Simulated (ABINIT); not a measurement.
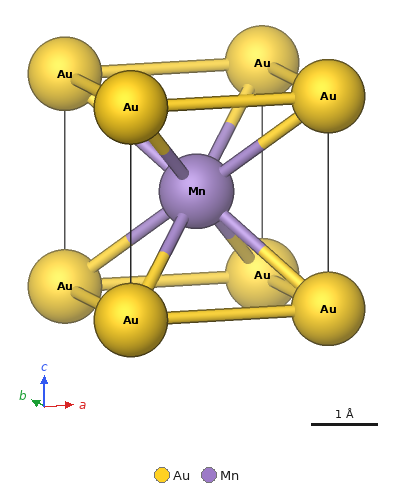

Figure 1. The structure (ball-and-stick view of the cell of the calculation, seen slightly off an axis). An atom can appear more than once, as a periodic image.

**Single-point calculation of MnAu (part 1 of 2)**

System: MnAu (2 atoms in the cell).
Method: Kohn-Sham DFT of a periodic cell, PBEsol, JTH PAW PBE v2.0, spin-polarised (ABINIT 10.8.3).

The structure derives from a Materials Project entry.

### Input
```
# Pseudopotentials
pp_dirpath "./"
pseudos "Au.GGA_PBE-JTH.xml, Mn.GGA_PBE-JTH.xml"

# Structure
acell 3.188725 3.188725 3.309863 Angstrom
rprim
     1.0000000000     0.0000000000     0.0000000000
     0.0000000000     1.0000000000     0.0000000000
     0.0000000000     0.0000000000     1.0000000000
ntypat 2
znucl 79 25
natom 2
typat 1 2
xred
     0.0000000000     0.0000000000     0.0000000000
     0.5000000000     0.5000000000     0.5000000000

# Plane-wave basis
ecut 707.496042 eV
pawecutdg 48.0
pawxcdev 0

# k points
kptopt 1
ngkpt 8 8 8
nshiftk 1
shiftk 0.0 0.0 0.0

# Exchange and correlation
ixc -116133

# Bands and occupations
nband 18
occopt 3
tsmear 0.00183747

# Spin
nsppol 2
spinat
     0.0000000000     0.0000000000     0.0000000000
     0.0000000000     0.0000000000     5.0000000000

# SCF cycle
nstep 100
tolvrs 1.0e-9

# Output
iomode 3
prtwf 0
prtden 0
prteig 0
prtebands 0
enunit 2
```

Run as:
```bash
abinit run.abi > log 2>&1
```

### What the program printed
```
.Version 10.8.3 of ABINIT
 Symmetries : space group P4/m m m (#123); Bravais tP (primitive tetrag.)
================================================================================
 Values of the parameters that define the memory need of the present run
     intxc =       0    ionmov =       0      iscf =      17    lmnmax =      18
     lnmax =       6     mgfft =      30  mpssoang =       3    mqgrid =    3001
     natom =       2  nloc_mem =       2    nspden =       2   nspinor =       1
    nsppol =       2      nsym =      16    n1xccc =       1    ntypat =       2
    occopt =       3   xclevel =       2
       mpw =        1458          nfft =       27000          nkpt =          75
 PAW method is used; the additional fine FFT grid is defined by:
   mgfftf=        40    nfftf =     64000
================================================================================
================================================================================

--------------------------------------------------------------------------------
------------- Echo of variables that govern the present computation ------------
--------------------------------------------------------------------------------
 -outvars: echo values of preprocessed input variables --------
            acell      6.0258169408E+00  6.0258169408E+00  6.2547345843E+00 Bohr
              amu      1.96966540E+02  5.49380500E+01
             ecut      2.60000000E+01 Hartree
           enunit           2
                       outvar_i_n : Printing only first  50 k-points.
              ixc     -116133
                       outvar_i_n : Printing only first  50 k-points.
         kptrlatt        8    0    0      0    8    0      0    0    8
          kptrlen      4.82065355E+01
            natom           2
            nband          18
            ngfft          30      30      30
          ngfftdg          40      40      40
             nkpt          75
           nspden           2
           nsppol           2
            nstep         100
             nsym          16
           ntypat           2
                       prtocc : prtvol=0, do not print more k-points.
                       1.000000  1.000000  1.000000  1.000000  1.000000  1.000000
                       1.000000  1.000000  1.000000  1.000000  1.000000  1.000000
                       1.000000  0.000000  0.000000  0.000000  0.000000  0.000000
                       1.000000  1.000000  1.000000  1.000000  1.000000  1.000000
                       1.000000  1.000000  1.000000  1.000000  1.000000  1.000000
                       1.000000  0.000000  0.000000  0.000000  0.000000  0.000000
                       1.000000  1.000000  1.000000  1.000000  1.000000  1.000000
                       1.000000  1.000000  1.000000  1.000000  1.000000  1.000000
                       1.000000  0.000000  0.000000  0.000000  0.000000  0.000000
                       1.000000  1.000000  1.000000  1.000000  1.000000  1.000000
                       1.000000  1.000000  1.000000  1.000000  1.000000  1.000000
                       1.000000  0.000000  0.000000  0.000000  0.000000  0.000000
                       1.000000  1.000000  1.000000  1.000000  1.000000  1.000000
                       1.000000  1.000000  1.000000  1.000000  1.000000  1.000000
                       1.000000  0.000000  0.000000  0.000000  0.000000  0.000000
                       1.000000  1.000000  1.000000  1.000000  1.000000  1.000000
                       1.000000  1.000000  1.000000  1.000000  1.000000  1.000000
                       1.000000  0.000000  0.000000  0.000000  0.000000  0.000000
                       1.000000  1.000000  1.000000  1.000000  1.000000  1.000000
                       1.000000  1.000000  1.000000  1.000000  1.000000  1.000000
                       1.000000  0.000000  0.000000  0.000000  0.000000  0.000000
                       1.000000  1.000000  1.000000  1.000000  1.000000  1.000000
                       1.000000  1.000000  1.000000  1.000000  1.000000  1.000000
                       1.000000  0.000000  0.000000  0.000000  0.000000  0.000000
                       1.000000  1.000000  1.000000  1.000000  1.000000  1.000000
                       1.000000  1.000000  1.000000  1.000000  1.000000  1.000000
                       1.000000  0.000000  0.000000  0.000000  0.000000  0.000000
                       1.000000  1.000000  1.000000  1.000000  1.000000  1.000000
                       1.000000  1.000000  1.000000  1.000000  1.000000  1.000000
                       1.000000  0.000000  0.000000  0.000000  0.000000  0.000000
                       1.000000  1.000000  1.000000  1.000000  1.000000  1.000000
                       1.000000  1.000000  1.000000  1.000000  1.000000  1.000000
                       1.000000  0.000000  0.000000  0.000000  0.000000  0.000000
                       1.000000  1.000000  1.000000  1.000000  1.000000  1.000000
                       1.000000  1.000000  1.000000  1.000000  1.000000  1.000000
                       1.000000  0.000000  0.000000  0.000000  0.000000  0.000000
                       1.000000  1.000000  1.000000  1.000000  1.000000  1.000000
                       1.000000  1.000000  1.000000  1.000000  1.000000  1.000000
                       1.000000  0.000000  0.000000  0.000000  0.000000  0.000000
                       1.000000  1.000000  1.000000  1.000000  1.000000  1.000000
                       1.000000  1.000000  1.000000  1.000000  1.000000  1.000000
                       1.000000  0.000000  0.000000  0.000000  0.000000  0.000000
                       1.000000  1.000000  1.000000  1.000000  1.000000  1.000000
                       1.000000  1.000000  1.000000  1.000000  1.000000  1.000000
                       1.000000  0.000000  0.000000  0.000000  0.000000  0.000000
                       1.000000  1.000000  1.000000  1.000000  1.000000  1.000000
                       1.000000  1.000000  1.000000  1.000000  1.000000  1.000000
                       1.000000  0.000000  0.000000  0.000000  0.000000  0.000000
                       1.000000  1.000000  1.000000  1.000000  1.000000  1.000000
                       1.000000  1.000000  1.000000  1.000000  1.000000  1.000000
                       1.000000  0.000000  0.000000  0.000000  0.000000  0.000000
                       1.000000  1.000000  1.000000  1.000000  1.000000  1.000000
                       1.000000  1.000000  1.000000  1.000000  1.000000  1.000000
                       1.000000  0.000000  0.000000  0.000000  0.000000  0.000000
                       1.000000  1.000000  1.000000  1.000000  1.000000  1.000000
                       1.000000  1.000000  1.000000  1.000000  1.000000  1.000000
                       1.000000  0.000000  0.000000  0.000000  0.000000  0.000000
                       1.000000  1.000000  1.000000  1.000000  1.000000  1.000000
                       1.000000  1.000000  1.000000  1.000000  1.000000  1.000000
                       1.000000  0.000000  0.000000  0.000000  0.000000  0.000000
                       1.000000  1.000000  1.000000  1.000000  1.000000  1.000000
                       1.000000  1.000000  1.000000  1.000000  1.000000  1.000000
                       1.000000  0.000000  0.000000  0.000000  0.000000  0.000000
                       1.000000  1.000000  1.000000  1.000000  1.000000  1.000000
                       1.000000  1.000000  1.000000  1.000000  1.000000  1.000000
                       1.000000  0.000000  0.000000  0.000000  0.000000  0.000000
                       1.000000  1.000000  1.000000  1.000000  1.000000  1.000000
                       1.000000  1.000000  1.000000  1.000000  1.000000  1.000000
                       1.000000  0.000000  0.000000  0.000000  0.000000  0.000000
                       1.000000  1.000000  1.000000  1.000000  1.000000  1.000000
                       1.000000  1.000000  1.000000  1.000000  1.000000  1.000000
                       1.000000  0.000000  0.000000  0.000000  0.000000  0.000000
                       1.000000  1.000000  1.000000  1.000000  1.000000  1.000000
                       1.000000  1.000000  1.000000  1.000000  1.000000  1.000000
                       1.000000  0.000000  0.000000  0.000000  0.000000  0.000000
                       1.000000  1.000000  1.000000  1.000000  1.000000  1.000000
                       1.000000  1.000000  1.000000  1.000000  1.000000  1.000000
                       1.000000  0.000000  0.000000  0.000000  0.000000  0.000000
                       1.000000  1.000000  1.000000  1.000000  1.000000  1.000000
                       1.000000  1.000000  1.000000  1.000000  1.000000  1.000000
                       1.000000  0.000000  0.000000  0.000000  0.000000  0.000000
                       1.000000  1.000000  1.000000  1.000000  1.000000  1.000000
                       1.000000  1.000000  1.000000  1.000000  1.000000  1.000000
                       1.000000  0.000000  0.000000  0.000000  0.000000  0.000000
                       1.000000  1.000000  1.000000  1.000000  1.000000  1.000000
                       1.000000  1.000000  1.000000  1.000000  1.000000  1.000000
                       1.000000  0.000000  0.000000  0.000000  0.000000  0.000000
                       1.000000  1.000000  1.000000  1.000000  1.000000  1.000000
                       1.000000  1.000000  1.000000  1.000000  1.000000  1.000000
                       1.000000  0.000000  0.000000  0.000000  0.000000  0.000000
                       1.000000  1.000000  1.000000  1.000000  1.000000  1.000000
                       1.000000  1.000000  1.000000  1.000000  1.000000  1.000000
                       1.000000  0.000000  0.000000  0.000000  0.000000  0.000000
                       1.000000  1.000000  1.000000  1.000000  1.000000  1.000000
                       1.000000  1.000000  1.000000  1.000000  1.000000  1.000000
                       1.000000  0.000000  0.000000  0.000000  0.000000  0.000000
                       1.000000  1.000000  1.000000  1.000000  1.000000  1.000000
                       1.000000  1.000000  1.000000  1.000000  1.000000  1.000000
                       1.000000  0.000000  0.000000  0.000000  0.000000  0.000000
                       1.000000  1.000000  1.000000  1.000000  1.000000  1.000000
                       1.000000  1.000000  1.000000  1.000000  1.000000  1.000000
                       1.000000  0.000000  0.000000  0.000000  0.000000  0.000000
                       1.000000  1.000000  1.000000  1.000000  1.000000  1.000000
                       1.000000  1.000000  1.000000  1.000000  1.000000  1.000000
                       1.000000  0.000000  0.000000  0.000000  0.000000  0.000000
                       1.000000  1.000000  1.000000  1.000000  1.000000  1.000000
                       1.000000  1.000000  1.000000  1.000000  1.000000  1.000000
                       1.000000  0.000000  0.000000  0.000000  0.000000  0.000000
                       1.000000  1.000000  1.000000  1.000000  1.000000  1.000000
                       1.000000  1.000000  1.000000  1.000000  1.000000  1.000000
                       1.000000  0.000000  0.000000  0.000000  0.000000  0.000000
                       1.000000  1.000000  1.000000  1.000000  1.000000  1.000000
                       1.000000  1.000000  1.000000  1.000000  1.000000  1.000000
                       1.000000  0.000000  0.000000  0.000000  0.000000  0.000000
                       1.000000  1.000000  1.000000  1.000000  1.000000  1.000000
                       1.000000  1.000000  1.000000  1.000000  1.000000  1.000000
                       1.000000  0.000000  0.000000  0.000000  0.000000  0.000000
                       1.000000  1.000000  1.000000  1.000000  1.000000  1.000000
                       1.000000  1.000000  1.000000  1.000000  1.000000  1.000000
                       1.000000  0.000000  0.000000  0.000000  0.000000  0.000000
                       1.000000  1.000000  1.000000  1.000000  1.000000  1.000000
                       1.000000  1.000000  1.000000  1.000000  1.000000  1.000000
                       1.000000  0.000000  0.000000  0.000000  0.000000  0.000000
                       1.000000  1.000000  1.000000  1.000000  1.000000  1.000000
                       1.000000  1.000000  1.000000  1.000000  1.000000  1.000000
                       1.000000  0.000000  0.000000  0.000000  0.000000  0.000000
                       1.000000  1.000000  1.000000  1.000000  1.000000  1.000000
                       1.000000  1.000000  1.000000  1.000000  1.000000  1.000000
                       1.000000  0.000000  0.000000  0.000000  0.000000  0.000000
                       1.000000  1.000000  1.000000  1.000000  1.000000  1.000000
                       1.000000  1.000000  1.000000  1.000000  1.000000  1.000000
                       1.000000  0.000000  0.000000  0.000000  0.000000  0.000000
                       1.000000  1.000000  1.000000  1.000000  1.000000  1.000000
                       1.000000  1.000000  1.000000  1.000000  1.000000  1.000000
                       1.000000  0.000000  0.000000  0.000000  0.000000  0.000000
                       1.000000  1.000000  1.000000  1.000000  1.000000  1.000000
                       1.000000  1.000000  1.000000  1.000000  1.000000  1.000000
                       1.000000  0.000000  0.000000  0.000000  0.000000  0.000000
                       1.000000  1.000000  1.000000  1.000000  1.000000  1.000000
                       1.000000  1.000000  1.000000  1.000000  1.000000  1.000000
                       1.000000  0.000000  0.000000  0.000000  0.000000  0.000000
                       1.000000  1.000000  1.000000  1.000000  1.000000  1.000000
                       1.000000  1.000000  1.000000  1.000000  1.000000  1.000000
                       1.000000  0.000000  0.000000  0.000000  0.000000  0.000000
                       1.000000  1.000000  1.000000  1.000000  1.000000  1.000000
                       1.000000  1.000000  1.000000  1.000000  1.000000  1.000000
                       1.000000  0.000000  0.000000  0.000000  0.000000  0.000000
                       1.000000  1.000000  1.000000  1.000000  1.000000  1.000000
                       1.000000  1.000000  1.000000  1.000000  1.000000  1.000000
                       1.000000  0.000000  0.000000  0.000000  0.000000  0.000000
                       prtocc : prtvol=0, do not print more k-points.
           occopt           3
        pawecutdg      4.80000000E+01 Hartree
         pawxcdev           0
           prtden           0
        prtebands           0
           prteig           0
            prtwf           0
          spgroup         123
           spinat      0.0000000000E+00  0.0000000000E+00  0.0000000000E+00
                       0.0000000000E+00  0.0000000000E+00  5.0000000000E+00
           tolvrs      1.00000000E-09
           tsmear      1.83747000E-03 Hartree
            typat      1  2
           useylm           1
                       outvars : Printing only first  50 k-points.
           xangst      0.0000000000E+00  0.0000000000E+00  0.0000000000E+00
                       1.5943625000E+00  1.5943625000E+00  1.6549315000E+00
            xcart      0.0000000000E+00  0.0000000000E+00  0.0000000000E+00
                       3.0129084704E+00  3.0129084704E+00  3.1273672921E+00
             xred      0.0000000000E+00  0.0000000000E+00  0.0000000000E+00
```

The PBEsol single point behind this (2 atoms in its input) took 5 min of wall time on one thread of Arm Neoverse V2. The host was shared, so the time is rough.
